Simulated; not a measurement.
# C3H9Y: one molecule under many settings

Aim: run C3H9Y under a spread of inputs, and see what each costs and gives.

Method: the settings change from run to run; program: unnamed code, Gaussian basis.

## 1. The relaxed structure

An earlier PBE0-D4 in a triple-zeta def2 set relaxation fixed the geometry. Y takes a core potential in def2 sets; no spin-orbit term is included.

SMILES `[CH3][Y]([CH3])[CH3]`, 13 atoms, charge 0, spin multiplicity 1.

Atoms are counted from 1 here; the program's logs count them from 0.

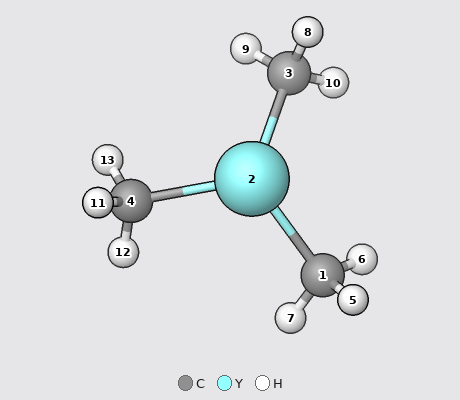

The geometry (carbon grey, yttrium teal, hydrogen white); atoms are numbered from 1 in the order of the file.

## 2. PBE0/x2c-TZVPPall

This run has atoms shaken by 0.15 Å, finite nuclei, a point charge of -1.00 e beside it, D3(BJ) with three-body dispersion, high accuracy.

The input, in.yaml:

```yaml
crystal:
  periodic: [false, false, false]
  atoms:
    - {symbol: C, position_ang: [-0.808933, 1.960013, -0.527019]}
    - {symbol: Y, position_ang: [0.575762, -0.063189, -0.478672]}
    - {symbol: C, position_ang: [1.995660, -0.205800, 1.450878]}
    - {symbol: C, position_ang: [-0.761071, -2.069626, -0.886051]}
    - {symbol: H, position_ang: [-0.273171, 2.980376, -1.626023]}
    - {symbol: H, position_ang: [-0.403104, 2.800517, 0.490052]}
    - {symbol: H, position_ang: [-1.757241, 1.798572, -0.734712]}
    - {symbol: H, position_ang: [2.807559, -0.050238, 1.377483]}
    - {symbol: H, position_ang: [1.143988, -1.350058, 2.222711]}
    - {symbol: H, position_ang: [1.318567, 0.659949, 2.365600]}
    - {symbol: H, position_ang: [-0.480600, -2.249686, -2.006271]}
    - {symbol: H, position_ang: [-1.890750, -1.382302, -0.879580]}
    - {symbol: H, position_ang: [-0.825383, -2.509919, -0.036750]}
basis:
  gaussian: {orbitals: x2c-TZVPPall, nuclear_model: gaussian, point_charges: [{charge: -1.00, position_ang: [5.840, 0.447, 0.406]}]}
hamiltonian: {xc: {name: PBE0}, dispersion: d3bjatm}
accuracy: high
output: {forces: true}
```

Started as:

```bash
dft run in.yaml --threads 4 --pin off --events-out ev --progress --plain --max-ram 10444MiB
```

Standard output, cut to the lines that bear on the results:

```text
Functional definition: PBE0
  name "PBE0"
  cite "Adamo & Barone, J. Chem. Phys. 110, 6158 (1999) doi:10.1063/1.478522"
  cite "Perdew, Burke & Ernzerhof, Phys. Rev. Lett. 77, 3865 (1996) doi:10.1103/PhysRevLett.77.3865"
  parent pbe
[...]
5237 factors; integrals over basis functions are off by at most 4.7e-8 eV
[...]
mean field -95348.68732296 eV, -3503.9996294571 hartree, gradient 7.9e-8 eV, S^2 0.000000; 0 other end points of the search recorded, 0 dependent functions left out
[...]
reference -95348.68732905 eV, -3503.9996296809 hartree; 33, 33 occupied and 265, 265 virtual orbitals, 5237 factors
Total energy: -95348.92035503 eV, -3504.0081932280 hartree
Relativity: scalar
Atom 0 at    -0.808933     1.960013    -0.527019 Å, force     8.746223     4.607740     0.981668 eV/Å
Atom 1 at     0.575762    -0.063189    -0.478672 Å, force     0.221081     0.307697     0.915374 eV/Å
Atom 2 at     1.995660    -0.205800     1.450878 Å, force   -25.920078    -2.741113     4.209776 eV/Å
Atom 3 at    -0.761071    -2.069626    -0.886051 Å, force    -1.969137     7.566837    -6.850241 eV/Å
Atom 4 at    -0.273171     2.980376    -1.626023 Å, force    -1.513520    -2.936118     2.657757 eV/Å
Atom 5 at    -0.403104     2.800517     0.490052 Å, force    -1.982270    -2.698413    -2.998842 eV/Å
Atom 6 at    -1.757241     1.798572    -0.734712 Å, force    -4.991626     0.202664    -0.601236 eV/Å
Atom 7 at     2.807559    -0.050238     1.377483 Å, force    19.964630     2.604814    -0.197355 eV/Å
Atom 8 at     1.143988    -1.350058     2.222711 Å, force     3.024803     2.309925    -2.043366 eV/Å
Atom 9 at     1.318567     0.659949     2.365600 Å, force     2.368891    -2.073376    -2.872661 eV/Å
Atom 10 at    -0.480600    -2.249686    -2.006271 Å, force    -0.776152    -0.862746     2.505856 eV/Å
Atom 11 at    -1.890750    -1.382302    -0.879580 Å, force     3.012320    -1.805930    -0.397200 eV/Å
Atom 12 at    -0.825383    -2.509919    -0.036750 Å, force     0.034493    -4.462168     4.789194 eV/Å
Dipole moment:     0.958435     0.031227    -0.504015 e Å
```

Run time: 26 s. Hardware: 4 threads of Intel Xeon 6975P-C, shared host; peak memory 2.8 GiB.

Largest force 26.402 eV/Å, dipole 5.20 D.

## 3. B3LYP5/ANO-RCC-VTZP

This run has a grid of angular degree 23.

The input, in.yaml:

```yaml
crystal:
  periodic: [false, false, false]
  atoms:
    - {symbol: C, position_ang: [-0.670182, 2.040606, -0.603577]}
    - {symbol: Y, position_ang: [0.521036, 0.026986, -0.535388]}
    - {symbol: C, position_ang: [1.622139, -0.237807, 1.512743]}
    - {symbol: C, position_ang: [-0.869508, -1.798717, -0.994364]}
    - {symbol: H, position_ang: [-0.314574, 2.747560, -1.367953]}
    - {symbol: H, position_ang: [-0.614319, 2.572947, 0.355781]}
    - {symbol: H, position_ang: [-1.735435, 1.872803, -0.812439]}
    - {symbol: H, position_ang: [2.718248, -0.285824, 1.431858]}
    - {symbol: H, position_ang: [1.311140, -1.161087, 2.020139]}
    - {symbol: H, position_ang: [1.401371, 0.591518, 2.198451]}
    - {symbol: H, position_ang: [-0.601603, -2.350226, -1.907895]}
    - {symbol: H, position_ang: [-1.915095, -1.486370, -1.120454]}
    - {symbol: H, position_ang: [-0.853208, -2.532389, -0.176914]}
basis:
  gaussian: {orbitals: ANO-RCC-VTZP, final_grid: {core_spheres: 8, valence_spheres: 7, degree: 23}}
hamiltonian: {xc: {name: B3LYP5}}
```

Launched as before.

Standard output, cut to the lines that bear on the results:

```text
Functional definition: B3LYP5
  name "B3LYP5"
  cite "Stephens, Devlin, Chabalowski & Frisch, J. Phys. Chem. 98, 11623 (1994) doi:10.1021/j100096a001"
  cite "Becke, Phys. Rev. A 38, 3098 (1988) doi:10.1103/PhysRevA.38.3098"
  cite "Lee, Yang & Parr, Phys. Rev. B 37, 785 (1988) doi:10.1103/PhysRevB.37.785"
  cite "Vosko, Wilk & Nusair, Can. J. Phys. 58, 1200 (1980) doi:10.1139/p80-159"
[...]
1872 factors; their error is unknown
[...]
mean field -95364.72689183 eV, -3504.5890727411 hartree, gradient 2.4e-5 eV, S^2 0.000000; 0 other end points of the search recorded, 0 dependent functions left out
reference -95364.72732103 eV, -3504.5890885139 hartree; 33, 33 occupied and 251, 251 virtual orbitals, 1872 factors
Total energy: -95364.72732103 eV, -3504.5890885139 hartree
Relativity: scalar
```

Wall time 4.6 s (4 threads of Intel Xeon 6975P-C, shared host); peak memory 0.88 GiB.

## 4. SVWN5/STO-3G

This run has high accuracy.

Edit in.yaml of step 3 so:

```diff
@@ -17,3 +17,5 @@
 basis:
-  gaussian: {orbitals: ANO-RCC-VTZP, final_grid: {core_spheres: 8, valence_spheres: 7, degree: 23}}
-hamiltonian: {xc: {name: B3LYP5}}
+  gaussian: {orbitals: STO-3G}
+hamiltonian: {xc: {name: SVWN5}}
+accuracy: high
+output: {forces: true}
```

Launched as before.

Standard output, cut to the lines that bear on the results:

```text
Functional definition: SVWN5
  name "SVWN5"
  cite "Dirac, Proc. Camb. Phil. Soc. 26, 376 (1930) doi:10.1017/S0305004100016108"
  cite "Slater, Phys. Rev. 81, 385 (1951) doi:10.1103/PhysRev.81.385"
  cite "Vosko, Wilk & Nusair, Can. J. Phys. 58, 1200 (1980) doi:10.1139/p80-159"
[...]
1037 factors; integrals over basis functions are off by at most 3.8e-9 eV
[...]
mean field -92840.93516578 eV, -3411.8414374963 hartree, gradient 2.1e-8 eV, S^2 0.000000; 0 other end points of the search recorded, 0 dependent functions left out
[...]
reference -92840.93516910 eV, -3411.8414376184 hartree; 33, 33 occupied and 18, 18 virtual orbitals, 1037 factors
Total energy: -92840.93516910 eV, -3411.8414376184 hartree
Atom 0 at    -0.670182     2.040606    -0.603577 Å, force    -0.280149     0.409496     0.027336 eV/Å
[...]
Atom 3 at    -0.869508    -1.798717    -0.994364 Å, force    -0.321578    -0.377229    -0.052871 eV/Å
Atom 4 at    -0.314574     2.747560    -1.367953 Å, force     0.164432     0.093322    -0.212911 eV/Å
Atom 5 at    -0.614319     2.572947     0.355781 Å, force     0.022108     0.102919     0.260344 eV/Å
Atom 6 at    -1.735435     1.872803    -0.812439 Å, force    -0.270153    -0.080184    -0.040386 eV/Å
Atom 7 at     2.718248    -0.285824     1.431858 Å, force     0.254987    -0.000719    -0.132854 eV/Å
Atom 8 at     1.311140    -1.161087     2.020139 Å, force    -0.111303    -0.237290     0.110937 eV/Å
Atom 9 at     1.401371     0.591518     2.198451 Å, force    -0.089326     0.219373     0.155374 eV/Å
Atom 10 at    -0.601603    -2.350226    -1.907895 Å, force     0.149874    -0.059048    -0.234648 eV/Å
Atom 11 at    -1.915095    -1.486370    -1.120454 Å, force    -0.260276     0.111013    -0.012308 eV/Å
Atom 12 at    -0.853208    -2.532389    -0.176914 Å, force     0.014977    -0.159225     0.232165 eV/Å
Dipole moment:     0.406461     0.021453    -0.417033 e Å
```

Run time: 1.6 s. Hardware: 4 threads of Intel Xeon 6975P-C, shared host.

Largest force 0.780 eV/Å, dipole 2.80 D.

## 5. B97/def2-mTZVPP

This run has charge +1, multiplicity 2, restricted open-shell orbitals, atoms shaken by 0.03 Å, density fitting with def2-universal-jkfit, a grid of angular degree 47.

The input, in.yaml:

```yaml
crystal:
  periodic: [false, false, false]
  atoms:
    - {symbol: C, position_ang: [-0.644638, 2.044601, -0.580975]}
    - {symbol: Y, position_ang: [0.516716, -0.027397, -0.555471]}
    - {symbol: C, position_ang: [1.667162, -0.224216, 1.481186]}
    - {symbol: C, position_ang: [-0.878790, -1.829202, -0.979887]}
    - {symbol: H, position_ang: [-0.307287, 2.745002, -1.338515]}
    - {symbol: H, position_ang: [-0.628262, 2.560285, 0.351534]}
    - {symbol: H, position_ang: [-1.728489, 1.876307, -0.824828]}
    - {symbol: H, position_ang: [2.710894, -0.248893, 1.434731]}
    - {symbol: H, position_ang: [1.297144, -1.145381, 2.053422]}
    - {symbol: H, position_ang: [1.399630, 0.566172, 2.172973]}
    - {symbol: H, position_ang: [-0.545148, -2.307649, -1.894036]}
    - {symbol: H, position_ang: [-1.892234, -1.459468, -1.065136]}
    - {symbol: H, position_ang: [-0.863044, -2.505174, -0.154569]}
basis:
  gaussian: {orbitals: def2-mTZVPP, fitting: {mean_field: def2-universal-jkfit}, final_grid: {core_spheres: 20, valence_spheres: 16, degree: 47}}
total_charge: 1
magnetization: {spin_polarized: false, initial_magnetization: 1}
hamiltonian: {xc: {name: B97}}
```

Launched as before.

Standard output, cut to the lines that bear on the results:

```text
Functional definition: B97
  name "B97"
  cite "Becke, J. Chem. Phys. 107, 8554 (1997) doi:10.1063/1.475007"
[...]
      + integral(e_c_pw_opposite_spin*poly(b97_u_opposite, cos0, cos1, cos2))
642 factors; integrals over basis functions are off by at most 2.4e-1 eV
[...]
mean field -4291.79494714 eV, -157.7205552245 hartree, gradient 2.2e-5 eV, S^2 0.750000; 5 other end points of the search recorded, 0 dependent functions left out
reference -4291.79498266 eV, -157.7205565295 hartree; 19, 18 occupied and 116, 117 virtual orbitals, 642 factors
Total energy: -4291.79498266 eV, -157.7205565295 hartree
```

It took 9 s on 4 threads of Intel Xeon 6975P-C, shared host.

## 6. r2SCAN50/x2c-TZVPPall

This run has multiplicity 3, atoms shaken by 0.15 Å, a grid of angular degree 11, relativity set to scalar.

The input, in.yaml:

```yaml
crystal:
  periodic: [false, false, false]
  atoms:
    - {symbol: C, position_ang: [-0.936342, 2.020104, -0.500874]}
    - {symbol: Y, position_ang: [0.528005, -0.024303, -0.502216]}
    - {symbol: C, position_ang: [1.631766, -0.177688, 1.541803]}
    - {symbol: C, position_ang: [-0.926897, -1.977959, -0.926972]}
    - {symbol: H, position_ang: [-0.229320, 2.775699, -1.309431]}
    - {symbol: H, position_ang: [-0.511317, 2.796244, 0.607037]}
    - {symbol: H, position_ang: [-1.365636, 1.824270, -0.642767]}
    - {symbol: H, position_ang: [2.516182, -0.032343, 1.604447]}
    - {symbol: H, position_ang: [1.361029, -1.091173, 2.179352]}
    - {symbol: H, position_ang: [1.193695, 0.788080, 2.058984]}
    - {symbol: H, position_ang: [-0.696285, -2.335268, -1.821281]}
    - {symbol: H, position_ang: [-2.022405, -1.347699, -1.120712]}
    - {symbol: H, position_ang: [-1.023114, -2.648642, -0.115971]}
basis:
  gaussian: {orbitals: x2c-TZVPPall, final_grid: {core_spheres: 5, valence_spheres: 4, degree: 11}}
magnetization: {spin_polarized: true, initial_magnetization: 2}
hamiltonian: {xc: {name: r2SCAN50}, pseudopotentials: {relativity: scalar}}
output: {forces: true}
```

The command is unchanged.

Standard output, cut to the lines that bear on the results:

```text
Functional definition: r2SCAN50
  name "r2SCAN50"
  cite "Bursch, Neugebauer, Ehlert & Grimme, J. Chem. Phys. 156, 134105 (2022) doi:10.1063/5.0086040"
  cite "Furness, Kaplan, Ning, Perdew & Sun, J. Phys. Chem. Lett. 11, 8208 (2020) doi:10.1021/acs.jpclett.0c02405"
  cite "Furness, Kaplan, Ning, Perdew & Sun, J. Phys. Chem. Lett. 11, 9248 (2020) doi:10.1021/acs.jpclett.0c03077"
  parent r2scan
[...]
1875 factors; their error is unknown
[...]
mean field -95334.90014934 eV, -3503.4929601720 hartree, gradient 2.7e-5 eV, S^2 2.013793; 6 other end points of the search recorded, 0 dependent functions left out
[...]
reference -95334.90016604 eV, -3503.4929607858 hartree; 34, 32 occupied and 264, 266 virtual orbitals, 1875 factors
Total energy: -95334.90016604 eV, -3503.4929607858 hartree
Relativity: scalar
[...]
Atom 3 at    -0.926897    -1.977959    -0.926972 Å, force    -2.905082     5.638937     2.508275 eV/Å
Atom 4 at    -0.229320     2.775699    -1.309431 Å, force    -2.495327    -3.310651     1.964229 eV/Å
Atom 5 at    -0.511317     2.796244     0.607037 Å, force    -2.387180    -3.664300    -3.454403 eV/Å
Atom 6 at    -1.365636     1.824270    -0.642767 Å, force  -151.698844   -68.847144   -49.025365 eV/Å
Atom 7 at     2.516182    -0.032343     1.604447 Å, force    11.351696     1.690899     0.701111 eV/Å
Atom 8 at     1.361029    -1.091173     2.179352 Å, force     0.254408     1.578104    -0.948512 eV/Å
Atom 9 at     1.193695     0.788080     2.058984 Å, force     0.362218    -1.876361    -0.642104 eV/Å
Atom 10 at    -0.696285    -2.335268    -1.821281 Å, force     0.940776    -2.141605    -3.629275 eV/Å
Atom 11 at    -2.022405    -1.347699    -1.120712 Å, force     2.879328    -1.912758     0.764009 eV/Å
Atom 12 at    -1.023114    -2.648642    -0.115971 Å, force    -0.355008    -0.763299     0.397606 eV/Å
Dipole moment:    -0.379724     1.008638     0.029167 e Å
```

It took 21 s on 4 threads of Intel Xeon 6975P-C, shared host; peak memory 1.4 GiB.

Largest force 180.992 eV/Å, dipole 5.18 D, ⟨S²⟩ 2.014.

(Part 1 of 2 ends here.)
